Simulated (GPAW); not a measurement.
# A GW chain in GPAW: FeAs2 (Lollingite), part 2 of 2

Aim: the G0W0 gap of FeAs2 (Lollingite) on LDA, step by step.

GPAW 26.7.0; LDA and many-body steps on it, plane waves. Known limits of the many-body steps: not at the basis limit; no spin polarisation; d states lean on the start; no spin-orbit coupling; coarse k mesh.

So far. Step 3 (Bands along the symmetry lines): The gap is 0.234 eV, −0.031 eV from the run before at this level. Step 4 (Empty states on the mesh, 4×4×6 mesh, 118 bands): On this mesh the gap is 0.247 eV.

## Step 5: Screening and self-energy, 4×4×6 mesh, 108 bands, screening to 65 eV

G0W0 replaces the xc potential by the self-energy, built once from these orbitals. Only a window of levels is corrected, while the sums run over the empty bands that the input names.

This step: G0W0 on LDA, plane waves, PAW.

Contents of run.py:

```python
import json
import numpy as np
from gpaw.mpi import world
from gpaw.response.g0w0 import G0W0

gw = G0W0('full.gpw',
    filename='gw',
    kpts=[0, 2, 6, 9],
    bands=(16, 20),
    ecut=65,
    nbands=108,
    integrate_gamma='WS',
    ppa=True)
gw.calculate()
res = {mode: {k: v for k, v in r.items() if k != 'sigma_eskwn'}
       for mode, r in gw.all_results.items()}

if world.rank == 0:
    with open('result.json', 'w') as f:
        json.dump(res, f, default=lambda x: x.tolist())
```

Started as:

```console
mpirun -n 4 gpaw python run.py
```

Numbers of over 12 decimals in the logs are rounded to 6 here.

The program printed:

```text
Using integrator: PointIntegrator
FrequencyGridDescriptor(from 0.000+0.000j to 0.000+27.211j eV, 2 points)
Nonperiodic BCs:  [False False False]
Using integrator: PointIntegrator
FrequencyGridDescriptor(from 0.000+0.000j to 0.000+27.211j eV, 2 points)
Nonperiodic BCs:  [False False False]
  ___  _ _ _
 |   || | | |
 | | || | | |
 |__ ||_____|
 |___|

BZ k-points: Symmetries present (total): 4

  [... matrices ...]
96 k-points: 4 x 4 x 6 Monkhorst-Pack grid + [1/8,1/8,1/12]
40 k-points in the irreducible part of the Brillouin zone
       k-points in crystal coordinates                weights
   0:     0.00000000    0.00000000    0.00000000          1/96
   1:     0.00000000    0.00000000    0.16666667          2/96
   2:     0.00000000    0.00000000    0.33333333          2/96
   3:     0.00000000    0.00000000    0.50000000          1/96
   4:     0.00000000    0.25000000    0.00000000          2/96
   5:     0.00000000    0.25000000    0.16666667          4/96
   6:     0.00000000    0.25000000    0.33333333          4/96
   7:     0.00000000    0.25000000    0.50000000          2/96
   8:     0.00000000    0.50000000    0.00000000          1/96
   9:     0.00000000    0.50000000    0.16666667          2/96
          ...
  39:     0.50000000    0.50000000    0.50000000          1/96

Distributing spins, k-points and bands (1 x 4 x 4) over 4 processes
Number of blocks: 1

Quasi particle states:
k-points (IBZ indices): [0, 2, 6, 9]
Band range: (16, 20)
  [... matrices ...]
Computational parameters:
Plane wave cut-off: 65 eV
Number of bands: 108
Coulomb cutoff: None
Broadening: 0.1 eV

fxc modes: GW
Kernel: RPA
Using Godby-Needs plasmon-pole approximation:
  Fitting energy: i*E0, E0 = 1.000 Hartree
Summing all q:

Calculating screened Coulomb potential
No Coulomb truncation
FrequencyGridDescriptor(from 0.000+0.000j to 0.000+27.211j eV, 2 points)
Removing empty qpoint cache files...

Calculating chi0 body with:
    Ground state adapter containing:
    Number of spins: 1
    Number of kpoints: 96
    Number of irreducible kpoints: 40
    Number of completely occupied states: 18
    Number of partially occupied states: 18
    Occupied states memory: 5.191040 M / cpu

    Linear response parametrization:
    q_c: [0.0, 0.0, 1.3877787807814457e-17]
    Number of frequency points: 2
    Planewave cutoff: 65.0
    Number of bands: 108
    Number of planewaves: 107
    Broadening (eta): 1e-06
    comm.size: 4
    kncomm.size: 4
    blockcomm.size: 1

    Memory estimate of potentially large arrays:
        chi0_wGG: 0.349396 M / cpu
Integrating chi0 body.

Symmetries of q_c:
    Direct symmetries (Uq -> q): 4
    Indirect symmetries (TUq -> q): 0
In total 4 allowed symmetries.

  [... matrices ...]
40 groups of equivalent kpoints. 58.333333% reduction.

Integral kind: response function
Integrating chi0 head and wings.

Symmetries of q_c:
    Direct symmetries (Uq -> q): 4
    Indirect symmetries (TUq -> q): 0
In total 4 allowed symmetries.

  [... matrices ...]
40 groups of equivalent kpoints. 58.333333% reduction.

Integral kind: response function wings

Calculating chi0 body with:
    Ground state adapter containing:
    Number of spins: 1
    Number of kpoints: 96
    Number of irreducible kpoints: 40
    Number of completely occupied states: 18
    Number of partially occupied states: 18
[... the further q-points ...]

Results:
f:      Occupation numbers
eps:     KS-eigenvalues [eV]
vxc:     KS vxc [eV]
exx:     Exact exchange [eV]
sigma:   Self-energies [eV]
dsigma:  Self-energy derivatives
Z:       Renormalization factors
qp:      QP-energies [eV]

k-point 0 (0): (0.000, 0.000, 0.000)                GW
band       f     eps     vxc     exx   sigma  dsigma       Z      qp
                                                                   GW
  16   1.000   8.473 -30.248 -34.981   5.848  -0.468   0.681   9.232
  17   1.000   8.558 -30.556 -35.289   5.859  -0.470   0.680   9.323
  18   0.000  10.237 -30.031 -26.164  -2.277  -0.411   0.709  11.364
  19   0.000  11.101 -15.395 -11.028  -3.364  -0.262   0.792  11.896

k-point 1 (2): (0.000, 0.000, 0.333)                GW
band       f     eps     vxc     exx   sigma  dsigma       Z      qp
                                                                   GW
  16   1.000   7.975 -28.373 -32.809   5.530  -0.457   0.687   8.726
  17   1.000   8.299 -28.856 -30.738   3.195  -0.435   0.697   9.214
  18   0.000   8.875 -29.542 -25.788  -2.200  -0.441   0.694   9.954
  19   0.000   9.241 -25.178 -20.926  -2.878  -0.378   0.726  10.237

k-point 2 (6): (0.000, 0.250, 0.333)                GW
band       f     eps     vxc     exx   sigma  dsigma       Z      qp
                                                                   GW
  16   1.000   7.922 -26.404 -30.415   5.011  -0.431   0.699   8.621
  17   1.000   8.468 -28.066 -31.043   4.112  -0.426   0.701   9.264
  18   0.000   8.923 -29.440 -25.347  -2.514  -0.439   0.695  10.020
  19   0.000   9.239 -26.970 -23.289  -2.278  -0.402   0.713  10.239

k-point 3 (9): (0.000, 0.500, 0.167)                GW
band       f     eps     vxc     exx   sigma  dsigma       Z      qp
                                                                   GW
  16   1.000   8.628 -26.784 -30.013   4.231  -0.410   0.709   9.339
  17   1.000   8.628 -26.784 -30.013   4.231  -0.410   0.709   9.339
  18   0.000   9.959 -23.405 -19.983  -2.236  -0.353   0.739  10.835
  19   0.000   9.959 -23.405 -19.983  -2.236  -0.353   0.739  10.835
```

It took 7.4 min on 4 MPI ranks of Arm Neoverse V1, shared host; peak memory 2 GiB.

This step gave:

```
G0W0 gap on the mesh                         : 0.6149 eV
least direct G0W0 gap on the computed points : 0.7394 eV
Z at the valence top                         : 0.7094
Z at the conduction bottom                   : 0.6940
starting gap on the mesh                     : 0.2474 eV
k of the valence top                         : 0, 0.5, 0.1667
k of the conduction bottom                   : 0, 0, 0.3333
```

The gap on the mesh goes from 0.25 eV to 0.61 eV, a correction of +0.37 eV.

Limits: finite bands, cutoff and mesh; no spin polarisation; d states lean on the start; no spin-orbit coupling; coarse k mesh. v1 is the top filled band, c1 the lowest empty one. The levels before and after the correction (eV, zero at the valence-band top of each column):

```tsv
	conduction bottom	valence top
Kohn-Sham	0.25	0.00
G0W0	0.61	0.00
```

```tsv
	level	energy (eV)
Kohn-Sham	(0 0 0.333) v2	-0.653
Kohn-Sham	(0 0 0.333) v1	-0.329
Kohn-Sham	(0 0 0.333) c1	0.247
Kohn-Sham	(0 0 0.333) c2	0.613
Kohn-Sham	(0 0.5 0.167) v2-v1	0.000
Kohn-Sham	(0 0.5 0.167) c1-c2	1.331
G0W0	(0 0 0.333) v2	-0.613
G0W0	(0 0 0.333) v1	-0.125
G0W0	(0 0 0.333) c1	0.615
G0W0	(0 0 0.333) c2	0.899
G0W0	(0 0.5 0.167) v2-v1	0.000
G0W0	(0 0.5 0.167) c1-c2	1.496
```

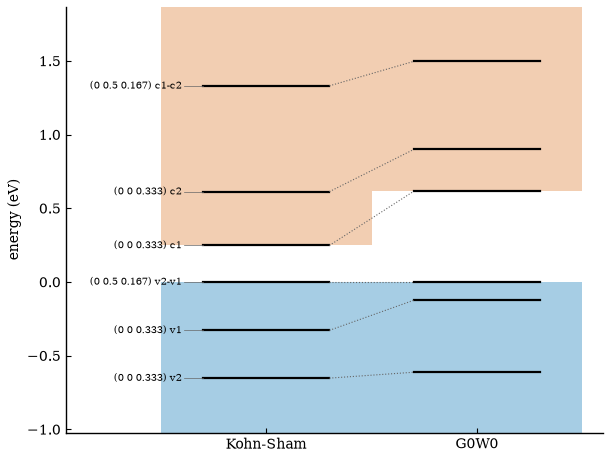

Levels before and after the correction. Shaded: valence and conduction bands.

## Step 6: Where the time went

Times are wall times on 4 MPI ranks of Arm Neoverse V1, shared host, good to a factor of about two.

```tsv
step	time	share	memory (GiB)
ground state	36 s	5 %	0.81
bands along the symmetry lines	72 s	10 %	1
empty states on the mesh	2.8 min	24 %	1.1
screening and self-energy	7.4 min	61 %	2.0
```

## Step 7: What came out

```json
{
 "LDA gap": "0.23 eV, indirect",
 "G0W0 gap on the mesh": "0.61 eV",
 "GW settings": "4×4×6 mesh, 108 bands, screening to 65 eV, Godby-Needs plasmon pole",
 "known limits": "not at the basis limit; no spin polarisation; d states lean on the start; no spin-orbit coupling; coarse k mesh"
}
```

What this shows: G0W0 moves the gap on the mesh from 0.25 eV to 0.61 eV (+0.37 eV), with Z of 0.71 and 0.69 at the edges. The dearest step here is «screening and self-energy». Against experiment, by G0W0@LDA: the gap of 0.60 eV lies +0.40 eV from the measured 0.2 eV (transport, 2009). The calculation has static nuclei and no excitons; a measured gap holds zero-point and thermal motion, which mostly lowers it. Bands and cutoff are finite, so the gap is not at the basis limit. The miss can reach some tenths of an eV and take either sign; the mesh is an error of its own. These stock PAW sets were not made for GW; the filled d or f shell of As lies in the frozen core, which bears on start and correction. The 4×4×6 mesh is coarse for this cell, which bears on the long-range parts of exchange and screening. The runs have no spin polarisation. For a closed low-spin shell that is the natural state; where a d or f shell is open it is a constraint, and the gap is then not the crystal's own. With d states at the gap, one-shot GW leans hard on its start. The many-body steps are scalar-relativistic: spin-orbit coupling is not in them.

[Paths, hosts, dates, memory and timing lines, banners, echoed tables and standing remarks are left out of the program output.]

[Logs are printed without paths, hosts, clocks, repeated set-up lines and the standing remarks that a program may print on its own settings, such as how far it seeks lower states.]

[Runs of the session that timed out or met a known fault of the program may be left out.]

[Hosts, paths, dates, database ids (printed as entryN), source tags and the programs' standing remarks are cut or masked in the printed files.]
